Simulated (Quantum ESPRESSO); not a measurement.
# How volume changes the magnetism of NiO

NiO in the cubic space group Fm3̄m, with a = 4.177 Å. Three magnetic states were followed over a range of volumes, computed with LDA+U in Quantum ESPRESSO (a plane-wave cutoff of 544 eV and 12 × 12 × 12 k-points), with U = 6 eV on Ni d; the cell was scaled and nothing relaxed.

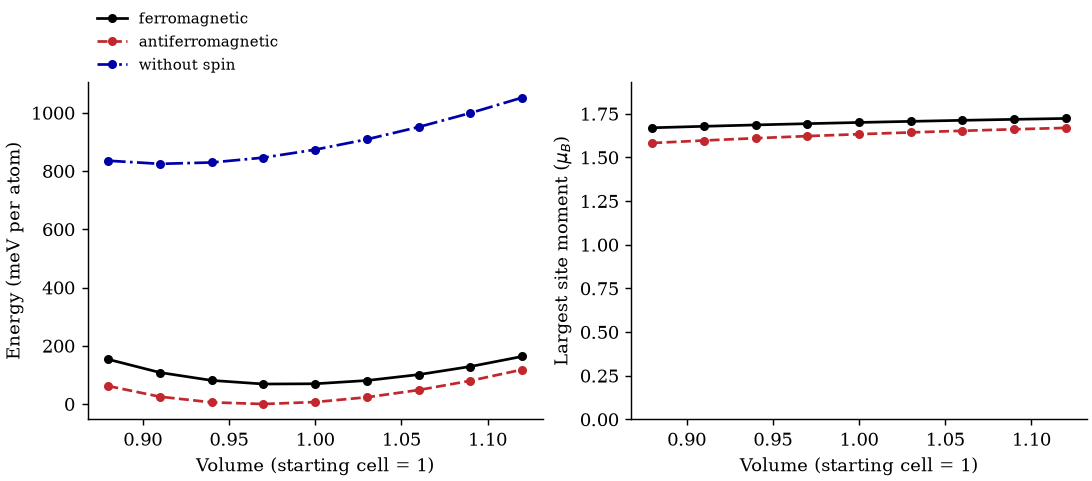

In the antiferromagnetic state all 6 magnetic neighbours at 4.18 Å are antiparallel. Of the states tried, the antiferromagnetic one is lowest at every volume. In the antiferromagnetic state the largest moment grows from 1.58 to 1.67 μB as the cell expands from 0.88 to 1.12. The magnetic state wants more room: its energy is lowest near 0.97, that without spin near 0.92. This is the magnetovolume effect. The measured Néel temperature is about 523 K (arXiv:1210.6675); whether that order has the same pattern isn't checked here.

Measured cost of this study's runs, whether or not they are used above (Quantum ESPRESSO's pw.x, SCF, NiO, cutoff 544.2 eV), all on 4 MPI ranks of AMD EPYC 7B13 (Zen 3), shared host:

| level | atoms | k-mesh | runs | wall time |
| --- | --- | --- | --- | --- |
| LDA+U, spin-polarised | 2 | 12×12×12 | 9 | 8 to 8.8 s each |
| LDA+U, spin-polarised | 4 | 12×12×6 | 9 | 37 to 44 s each |
| LDA+U | 2 | 12×12×12 | 9 | 4.4 to 5.2 s each |

[This study's Quantum ESPRESSO runs used version 7.5.]
